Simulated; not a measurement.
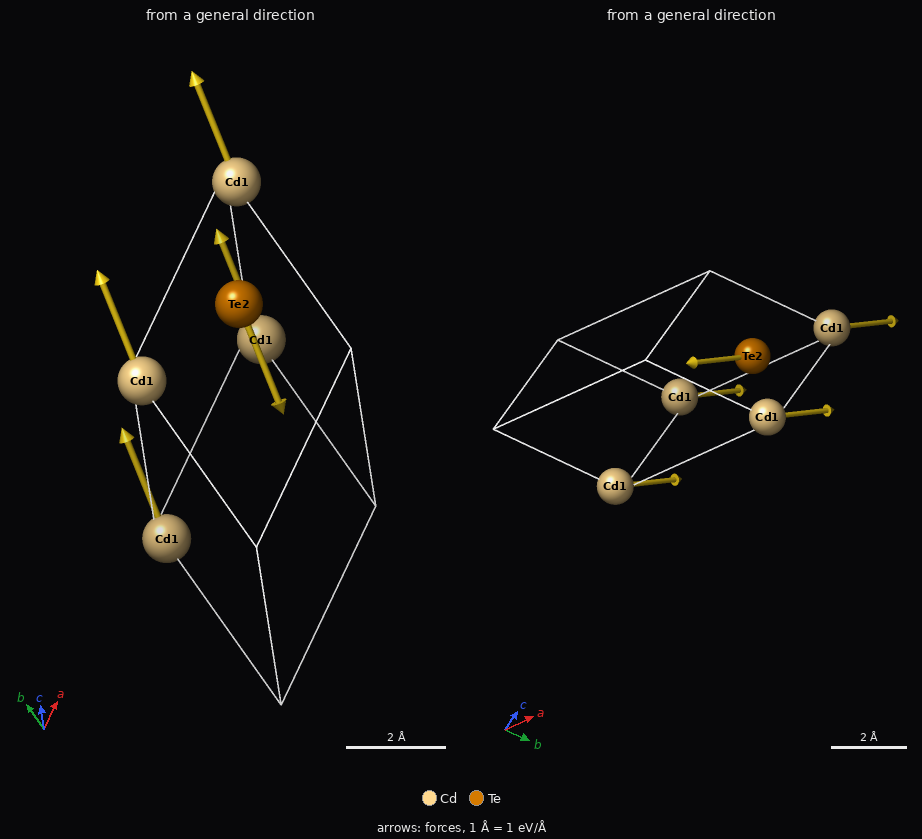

The image is a spheres-only drawing of a crystal, viewed from two general directions. Atoms at the boundary of the simulation cell (the box) are drawn once for each face, edge or corner they touch. The arrows are the computed forces on the atoms.

System: CdTe. Theory: DFT r2SCAN, scalar-relativistic, plane waves, PAW. Numerical settings: wavefunction cutoff 500 eV, k-point mesh 8×8×8, Gaussian smearing of 0.05 eV, no spin polarisation.

**Has this structure been optimised to equilibrium?**

No. The atoms still feel forces of up to about 2 eV/Å, far above a usual threshold of 0.01 to 0.03 eV/Å.

**Which atom is furthest from force balance?**

Cd1 and Te2, about 2 eV/Å.

The structure was taken from a structure as deposited in the Crystallography Open Database. The cell was then strained or its atoms displaced on purpose. It was the input of a calculation with the program.

Cost: the r2SCAN single point behind this (2 atoms in its input) took 2.3 min on one thread of Intel Xeon at 2.5 GHz (Skylake/Cascade Lake), with a peak memory of 0.86 GiB. The host was shared, and the program was a development build.
